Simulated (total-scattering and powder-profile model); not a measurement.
# TiFe: G(r) from the crystal structure

TiFe, cubic, space group Pm3̄m (No. 221), a = 2.976 Å. G(r) = 4πr(ρ(r) − ρ₀) was simulated for X-rays from the atoms' positions and thermal motion, cut at Q = 22 Å⁻¹ as a measurement would be.

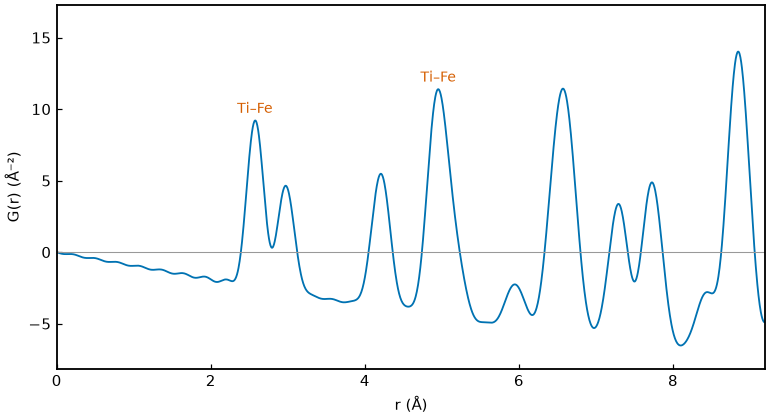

The first peak, at 2.58 Å, comes from Ti–Fe pairs: in the structure Ti has eight Fe neighbours at 2.58 Å. Next come Fe–Fe pairs at 2.98 Å and Ti–Ti pairs at 2.98 Å. Below the first distance there are no pairs, so G(r) falls along −4πρ₀r, here with ρ₀ = 0.076 atoms/Å³; the ripples on that line and between the peaks come from the cut at Q = 22 Å⁻¹.

```
 pair  distance (Å)  neighbours per first atom
Ti–Fe          2.58                          8
Fe–Fe          2.98                          6
Ti–Ti          2.98                          6
Fe–Fe          4.21                         12
Ti–Ti          4.21                         12
Ti–Fe          4.94                         24
Fe–Fe          5.15                          8
```
